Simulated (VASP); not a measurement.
# Where the states of Ni₂Si lie

Ni₂Si in the orthorhombic space group Pnma, a = 4.878 Å, b = 3.664 Å and c = 6.946 Å. Calculated in VASP with the LDA functional (a plane-wave cutoff of 450 eV and 10 × 13 × 7 k-points). The cell was relaxed with LDA. Zero is the Fermi level.

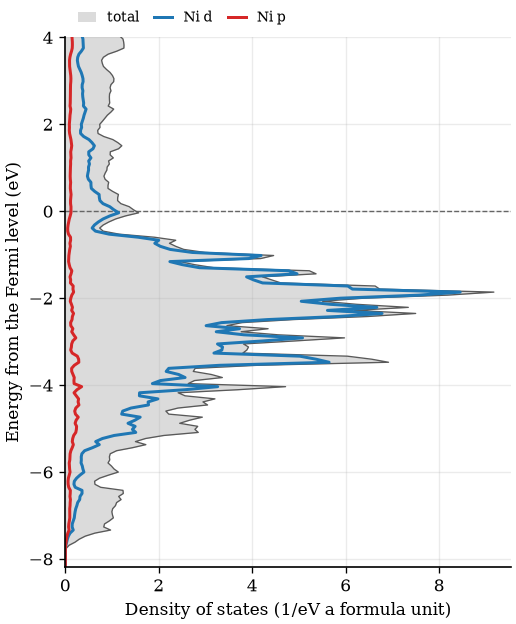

At the Fermi level there are 1.6 states per eV and formula unit; within 0.3 eV of it the states are mostly Ni d (about 70 %). By $\gamma = \pi^2 k_B^2 N(E_F)/3$ this means an electronic heat capacity of 3.7 mJ/(mol K²) times the temperature, before electron–phonon coupling raises it. The filled states reach without a break from zero down to about −7.7 eV and hold 22 electrons a formula unit; taken together they are mostly Ni d (about 75 %). The run's other 2 electrons a formula unit lie deeper. The curves by orbital and the shares of the total count only what lies inside spheres round the atoms; the rest lies between them.

Measured cost: 10 min on 2 MPI ranks of Intel Xeon 6975P-C (Granite Rapids), shared host (VASP, SCF and DOS, LDA, spin-polarised, SiNi2, 12 atoms, k-mesh 10×13×7, cutoff 450 eV).
